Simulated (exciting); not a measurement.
# Electron–core-hole interaction in the O K spectrum of ZrO2, part 2 of 2

Aim: the O K absorption edge of ZrO2 with the electron–hole interaction treated explicitly, and what each term of the kernel does.

exciting sodium; X-ray absorption, core-level Bethe-Salpeter equation, exchange and statically screened direct term, Tamm-Dancoff, all-electron LAPW+lo PBE.

So far. Step 5 (Independent particles): Maxima (height): 1.1 eV (0.54), 4.7 eV (0.80), 13.0 eV (0.53), 16.3 eV (0.41) and 21.8 eV (0.38); 1 lower ones aren't listed. Against the singlet run the r.m.s. difference is 67 %. Moving the earlier curve by +1.8 eV leaves 31 %. The highest maximum lies at 4.7 eV (0.80), against 2.0 eV (1.00). Step 6 (Exchange alone): Maxima (height): 1.1 eV (0.52), 4.7 eV (0.79), 13.0 eV (0.53), 16.3 eV (0.42) and 21.8 eV (0.39); 1 lower ones aren't listed.

## 8. Shipped basis

Changed against the first singlet run: added local orbitals (Ha) from 0.9 to none.

Input file input.xml:

```
<input>
  <title>ZrO2</title>
  <structure speciespath="." autormt="false" epslat="1.0e-5">
    <crystal>
      <basevect>6.7956441155 0.0000000000 0.0000000000</basevect>
      <basevect>0.0000000000 6.7956441155 0.0000000000</basevect>
      <basevect>0.0000000000 0.0000000000 9.7831121454</basevect>
    </crystal>
    <species speciesfile="Zr.xml" rmt="2.213">
      <atom coord="0.5000000000 0.5000000000 0.5000000000"/>
      <atom coord="0.0000000000 0.0000000000 0.0000000000"/>
    </species>
    <species speciesfile="O.xml" rmt="1.604">
      <atom coord="0.5000000000 0.0000000000 0.7970000000"/>
      <atom coord="0.5000000000 0.0000000000 0.2970000000"/>
      <atom coord="0.0000000000 0.5000000000 0.7030000000"/>
      <atom coord="0.0000000000 0.5000000000 0.2030000000"/>
    </species>
  </structure>
  <groundstate do="skip" xctype="GGA_PBE" ngridk="4 4 3" rgkmax="7" gmaxvr="14" nempty="8" swidth="0.001" maxscl="100" epsengy="1e-5"/>
  <xs xstype="BSE" ngridk="4 4 3" ngridq="4 4 3" vkloff="0.097 0.273 0.493" rgkmax="7" nempty="39" gqmax="3" lmaxapwwf="5" lmaxemat="2" broad="0.01654" tevout="true">
    <energywindow intv="18.216 19.833" points="439"/>
    <screening screentype="full" nempty="60"/>
    <BSE xas="true" xasspecies="2" xasatom="1" xasedge="K" bsetype="singlet" nstlxas="1 35"/>
    <qpointset>
      <qpoint>0 0 0</qpoint>
    </qpointset>
    <plan>
      <doonly task="xsgeneigvec"/>
      <doonly task="writepmatxs"/>
      <doonly task="scrgeneigvec"/>
      <doonly task="scrwritepmat"/>
      <doonly task="screen"/>
      <doonly task="scrcoulint"/>
      <doonly task="exccoulint"/>
    </plan>
  </xs>
</input>
```

Started as:

```
$ OMP_NUM_THREADS=1 mpirun -n 2 exciting
```

Numbers of over 12 decimals in the logs are rounded to 6 here.

What it wrote:

```text
| EXCITING SODIUM started for task xsgeneigvec ( 301)                          =
One-shot GS runs for BSE calculations
One-shot GS runs for k+qmt/2 grids
Info(xsgeneigvec): Generating eigenvectors for Q-point      1
Info(xsgeneigvec): Generation of eigenvectors finished
| EXCITING SODIUM started for task writepmatxs ( 320)                          =
Info(writepmatxs): Momentum matrix elements finished
| EXCITING SODIUM started for task scrgeneigvec ( 401)                         =
One-shot GS runs for BSE calculations
One-shot GS runs for k+qmt/2 grids
Info(xsgeneigvec): Generating eigenvectors for Q-point      1
Using screening GS parameters.
Info(xsgeneigvec): Generation of eigenvectors finished
| EXCITING SODIUM started for task scrwritepmat ( 420)                         =
Info(writepmatxs): Momentum matrix elements finished
Info(scrwritepmat): Momentum matrix elements for screening finished
| EXCITING SODIUM started for task screen ( 430)                               =
Info(screenlauncher): Calculating screening for unshifted q-grid.
Info(screenlauncher): Number of q points:      12
Info(screenlauncher): lowest (partially)  unoccupied state:     25
Info(screenlauncher): highest (partially) occupied state  :     24
Info(screenlauncher): number of occupied states considered:   24
Info(screenlauncher): number of unoccupied states considered:   61
Info(screenlauncher): Starting loop over q-points
Info(screenlauncher): Screening for unshifted q-grid finished
Info(screenlauncher): Screening finished
| EXCITING SODIUM started for task scrcoulint ( 440)                           =
Info(scrcoulintlauncher): Setting up screened Coulomb interaction matrix W.
Info(scrcoulintlauncher): Using momentum transfer vectors from list :   1 to  1
Info(scrcoulintlauncher): Calculating screened Coulomb interaction matrix W
Info(scrcoulintlauncher): Momentum transfer list index: iqmt=  1
Info(scrcoulintlauncher): Momentum transfer: vqmtl=   0.000   0.000   0.000
Info(scrcoulintlauncher): Calculating RR block of W
Info(scrcoulint): Inspecting occupations...
Info(setranges_modxs): Number of non-reduced k-points:       48
Info(setranges_modxs): Number of states considered:       64
Info(setranges_modxs): Number of (partially) occupied states:        2
Info(setranges_modxs): Highest (partially) occupied states:       24
Info(setranges_modxs): Number of (partially) unoccupied states:       40
Info(setranges_modxs): Lowest (partially) unoccupied states:       25
Info(scrcoulint): Selecting transitions...
Info(select_transitions): Inspecting transitions in the  band interval:
  lowest occupied state:   1
  highest occupied state:   2
  lowest unoccupied state:  25
  highest unoccupied state:  59
  Opening gap with a scissor of:      0.000/H      0.000/eV
Info(select_transitions): Number of participating transitions:    3360
Info(scrcoulint): Size of file SCCLI will be about     0.085866 GB
Info(scrcoulint): Using q-grid
Info(scrcoulint): Number of reduced q-points:     12
Info(scrcoulint): Number of non-reduced q-points:     48
```

Wall time 16 min (2 MPI ranks of Arm Neoverse V2, shared host).

The run was cut off at its time limit.

## 9. The levels of theory side by side

```tsv
level	curve passes 0.15 (eV)	highest maximum (eV)	its height
IP	0.1	4.7	0.80
RPA	0.2	4.7	0.79
singlet	-1.7	2.0	1.00
```

```tsv
E (eV)	IP	RPA	singlet
-4.0	0.01	0.01	0.03
-3.0	0.02	0.02	0.05
-2.0	0.03	0.02	0.12
-1.0	0.04	0.04	0.57
0.0	0.13	0.12	0.59
1.0	0.53	0.50	0.40
2.0	0.23	0.22	0.99
3.0	0.38	0.36	0.77
4.0	0.70	0.67	0.43
5.0	0.74	0.75	0.31
6.0	0.42	0.43	0.26
7.0	0.31	0.31	0.19
8.0	0.23	0.23	0.16
9.0	0.14	0.14	0.39
10.0	0.29	0.29	0.37
11.0	0.36	0.36	0.33
12.0	0.35	0.35	0.44
13.0	0.53	0.53	0.27
14.0	0.36	0.37	0.24
15.0	0.30	0.31	0.29
16.0	0.39	0.40	0.23
17.0	0.30	0.31	0.16
18.0	0.21	0.22	0.17
19.0	0.21	0.22	0.22
20.0	0.27	0.27	0.28
21.0	0.37	0.37	0.26
22.0	0.38	0.39	0.20
```

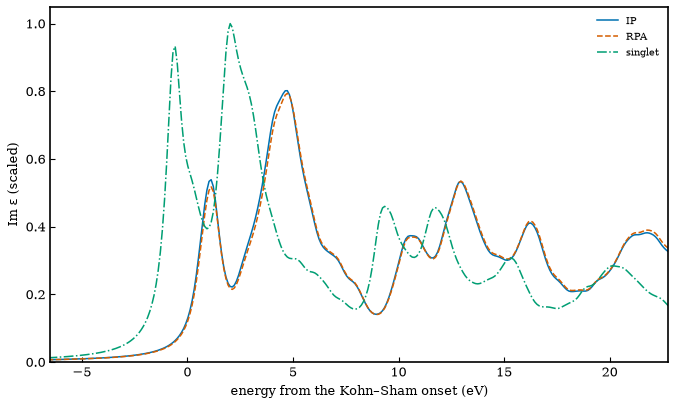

The spectrum at each level.

## 10. Results

```json
{
 "absorber and edge": "O K, atom 3",
 "surroundings": "2 Zr at 2.08 Å and 2 Zr at 2.37 Å (distorted tetrahedral, site symmetry 2mm)",
 "first bright state": "-0.64 eV from the Kohn–Sham onset, on this mesh",
 "highest maximum": "2.0 eV",
 "cost of the BSE run": "28 min on 2 MPI ranks of Arm Neoverse V2, shared host; the last task ran on as many threads"
}
```

In words: Is a core exciton bound? Yes on this mesh: the first bright state (over 5 % of the brightest) lies at -0.64 eV from the Kohn–Sham onset and at -0.79 eV from the lowest bare transition of its own mesh. Changing the half width (eV) from 0.45 to 1.35 alters the spectrum by 28 % r.m.s. Exchange alone changes the independent-particle spectrum by 3 % r.m.s. With 48 k points the binding energies are rough, and fine structure above the first lines is partly noise of the mesh. The kernel cutoff is low for a compact core orbital, so the effect of exchange is a lower bound. The zero comes from the unshifted 4×4×3 ground-state mesh; it is exact only where the band minimum lies on that mesh. The Kohn–Sham onset, 508 eV, is no photon energy: the scale needs a rigid shift. Bands and screening come from semilocal DFT, whose small gap overscreens. Vibrations and energy-dependent lifetimes are left out. The structure is a published determination, not relaxed.

[Banner, clock and machine lines of the logs are left out without a mark of their own.]

[Logs are printed without paths, hosts, clocks, repeated set-up lines and the standing remarks that a program may print on its own settings, such as how far it seeks lower states.]

[Hosts, paths, dates, database ids (printed as entryN), source tags and the programs' standing remarks are cut or masked in the printed files.]
